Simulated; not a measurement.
# GaP (F-43m): from the cell to its phonons, part 3 of 3

Wanted: phonon frequencies of GaP (F-43m) and what follows from them.

DFT LDA, scalar-relativistic, plane waves, PAW; PAW set soft_1.

So far, gap on the k-mesh (eV): step 2 (bringing the structure to rest) 1.43; step 5 (tight relaxation, k-mesh 12×12×12) 1.39. The relaxed cell has a = 5.391 Å (conventional setting).

## Step 7: Response at finite wavevector (continued)

The partial phonon density of states has structure finer than the step of the table below, so its rows give means over 20 cm⁻¹, whole bins alone (the curve runs from -10 to 418 cm⁻¹). Peaks (cm⁻¹: height): Ga 105.8: 0.0354, 213.5: 0.0298, 361.6: 0.0370, 385.9: 0.0112; P 361.6: 0.120, 385.9: 0.0536.

Phonopy on the run's constants, 19x19x19 mesh, Gaussian sigma 3.1 cm-1. Interpolated from a 4×4×4 q mesh. The partial phonon density of states by wavenumber; means over each step; values in 1/cm⁻¹/cell:

```tsv
wavenumber (cm⁻¹)	Ga	P
0	1.7e-5	7.3e-6
20	2.3e-4	9.9e-5
40	0.00117	4.9e-4
60	0.00346	0.00135
80	0.0136	0.00472
100	0.0290	0.00834
120	0.0226	0.00547
140	0.0112	0.00250
160	0.00236	6.5e-4
180	0.00444	9.5e-4
200	0.0114	0.00133
220	0.0198	9.9e-4
240	0.00361	9.9e-5
260	1.2e-4	3.0e-7
280	0	0
300	0	0
320	2.7e-5	0.00121
340	0.00190	0.0225
360	0.0167	0.0573
380	0.00548	0.0277
400	0.00283	0.0142
```

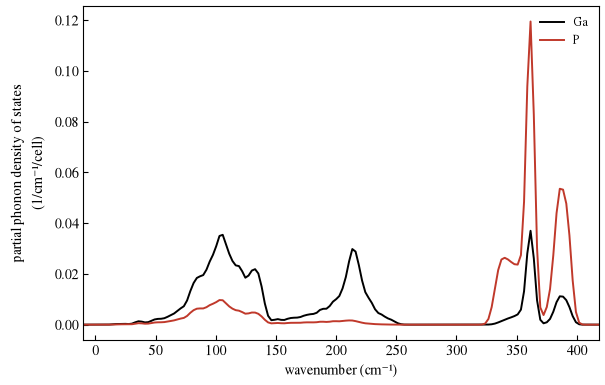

Partial phonon density of states against wavenumber.

Second derivatives of the energy by pair, one row for each kind of neighbour of each atom listed. Each entry sums the pair over the periodic images of the supercell that the q mesh stands for, and in a polar crystal it holds the long-range dipole part too. Force constants by pair, by row:

```tsv
atom	neighbour	distance (Å)	third of the trace (eV/Å²)	along the pair's line (eV/Å²)
Ga1	itself	0	10.95	–
Ga1	P	2.335	-2.709	-6.628
Ga1	Ga	3.812	0.0213	-0.5501
Ga1	P	4.47	0.0099	0.0931
Ga1	Ga	5.391	-0.0176	-0.0577
Ga1	P	5.875	-0.0142	0.1272
Ga1	Ga	6.603	-0.0293	-0.0772
Ga1	P	7.004	0.0119	0.0235
Ga1	P	7.004	0.0098	0.0232
P2	itself	0	12.81	–
P2	Ga	2.335	-2.709	-6.628
P2	P	3.812	-0.1493	-0.6353
P2	Ga	4.47	0.0099	0.0931
P2	P	5.391	-0.0078	-0.0219
P2	Ga	5.875	-0.0142	0.1272
P2	P	6.603	-0.0064	-0.0236
P2	Ga	7.004	0.0119	0.0235
P2	Ga	7.004	0.0098	0.0232
```

Harmonic thermodynamic functions per atom, from the density of states. Interpolated from a 4×4×4 q mesh. Thermodynamic functions, by row:

```tsv
T (K)	F_vib (meV/atom)	S (J/mol-atom/K)	C_V (J/mol-atom/K)
0	46.63	0	0
50	46.33	2.158	4.773
100	43.87	7.429	10.91
200	30.68	17.74	18.64
300	7.85	25.97	21.69
400	-22.54	32.41	23.01
500	-58.92	37.63	23.67
600	-100.2	41.98	24.05
700	-145.7	45.7	24.28
800	-194.8	48.96	24.43
900	-247.1	51.84	24.54
1000	-302.2	54.43	24.61
```

Harmonic mean-square displacement, third of the trace. Interpolated from a 4×4×4 q mesh. Mean square displacements, by row:

```tsv
T (K)	Ga1 U_eq (Å²)	P2 U_eq (Å²)
0	0.00177	0.00218
100	0.00286	0.003
300	0.00721	0.00645
600	0.01414	0.01227
```

Symmetry leaves 8 wavevectors to solve. The lowest mode among them, the acoustic zeros apart, lies at q = (0, 0, 0.25) and is real, 66.4 cm⁻¹.

## Step 8: Another isotope

An isotope changes the mass and not the force constants, so no new electronic calculation is needed; the shifts show which modes move this element.

The same force constants with the mass of Ga changed from 69.723 to 70.925 u (phonopy, no LO-TO term). Both lists are sorted by frequency; levels can cross, so a row need not hold one and the same mode. Modes under 3 cm⁻¹ are left out. Isotope shifts, by row:

```tsv
q	rank	natural mass (cm⁻¹)	changed mass (cm⁻¹)
0 0 0	4	365	364
0 0 0	5	365	364
0 0 0	6	365	364
0 0 0.25	1	66.42	66.01
0 0 0.25	2	66.42	66.01
0 0 0.25	3	161.4	160.3
0 0 0.25	4	362.6	361.8
0 0 0.25	5	362.6	361.8
0 0 0.25	6	385.2	384.6
0 0 -0.5	1	79.11	78.61
0 0 -0.5	2	79.11	78.61
0 0 -0.5	3	233	231
0 0 -0.5	4	363.1	362.3
0 0 -0.5	5	363.1	362.3
0 0 -0.5	6	370.7	370.6
0 0.25 0.25	1	89.03	88.45
0 0.25 0.25	2	89.03	88.45
0 0.25 0.25	3	166.5	165.4
0 0.25 0.25	4	360.6	359.9
0 0.25 0.25	5	360.6	359.9
0 0.25 0.25	6	387	386.3
```

A mode of this element alone would shift by -0.85 %. The highest zone-centre frequency without the field goes from 365.0 to 364.0 cm⁻¹ (-0.3 %). The product of the frequency ratios over all optical modes at Γ is 0.992; the product rule, (m/m′)^(3k/2) (M′/M)^(3/2) with k = 1 such atoms and M the mass of the cell, gives 0.992.

## Step 9: Outcome

```
space group after relaxation (within 0.01 Å)            : F-43m
volume per atom                                         : 19.6 Å³
gap on the k-mesh                                       : 1.39 eV
highest optical mode at the zone centre (no LO-TO term) : 365 cm⁻¹
top of the zone-centre spectrum with the field          : 395 cm⁻¹
lowest optical zone-centre mode                         : 365 cm⁻¹
mean high-frequency dielectric constant                 : 10.6
mean static dielectric constant                         : 12.5
largest Born charge (third of the trace)                : 2.05 e
lowest mode on the q mesh (acoustic modes at Γ apart)   : 66.4 cm⁻¹
highest frequency on the path or at a solved wavevector : 396 cm⁻¹
zero-point energy per atom                              : 46.6 meV
heat capacity at 300 K                                  : 21.7 J/(mol atoms K)
vibrational entropy at 300 K                            : 26.0 J/(mol atoms K)
Debye temperature (second moment)                       : 518 K
imaginary modes on the 4×4×4 q mesh                     : none
```

In words: The structure is a minimum as far as tested: no mode is imaginary at the 8 irreducible wavevectors of the 4×4×4 mesh, and the softest away from the acoustic zeros lies at 66 cm⁻¹. Without the field, the optical modes at Γ form one degenerate level at 365 cm⁻¹. The highest mode in this list at Γ, 365.0 cm⁻¹, has its largest share on P (69 % of the kinetic energy). With the macroscopic field of the longitudinal modes the top of the zone-centre spectrum lies at 395 cm⁻¹, against 365 cm⁻¹ without it. Lattice motion raises the mean dielectric constant from 10.64 to 12.48. The strongest infrared line is at 365 cm⁻¹. Averaged over orientations, the strongest Raman line at 532 nm and 300 K is at 365 cm⁻¹, among the modes without the field; their longitudinal partners can be Raman active too. The tensors are the static, non-resonant ones, while 532 nm light (2.33 eV) lies above the computed gap. On the path and the mesh, the widest gap between branches runs from 251 to 329 cm⁻¹. With the field response the log warns that the k mesh is coarse for the force constants too, so the frequencies may not be converged. The program warns that the interpolation holds no quadrupole term, so branches close to Γ can be off in this crystal. The PAW files were made for PBE and serve the other functionals too. These are harmonic frequencies at zero temperature: anharmonic shifts, linewidths and thermal expansion are left out.

Wall times in the study that this comes from, which may hold more runs than are used here (LDA, GaP, 2 atoms, cutoff 420 eV), all on 4 threads of Arm Neoverse V1, shared host:

| run | k-mesh | q-mesh | runs | wall time |
| --- | --- | --- | --- | --- |
| SCF | 6×6×6 | – | 1 | 0.49 s |
| cell relaxation | 8×8×8 | – | 2 | 1.4 to 3.2 s each |
| DFPT phonons and Raman tensors | 8×8×8 | – | 1 | 64 s |
| cell relaxation | 12×12×12 | – | 1 | 2.9 s |
| DFPT phonons and Raman tensors | 12×12×12 | – | 1 | 1.9 min |
| DFPT phonons | 12×12×12 | 4×4×4 | 1 | 3.1 min |

[Logs are printed without paths, hosts, clocks, repeated set-up lines and the standing remarks that a program may print on its own settings, such as how far it seeks lower states.]

[Hosts, paths, dates, database ids (printed as entryN), source tags and the programs' standing remarks are cut or masked in the printed files.]
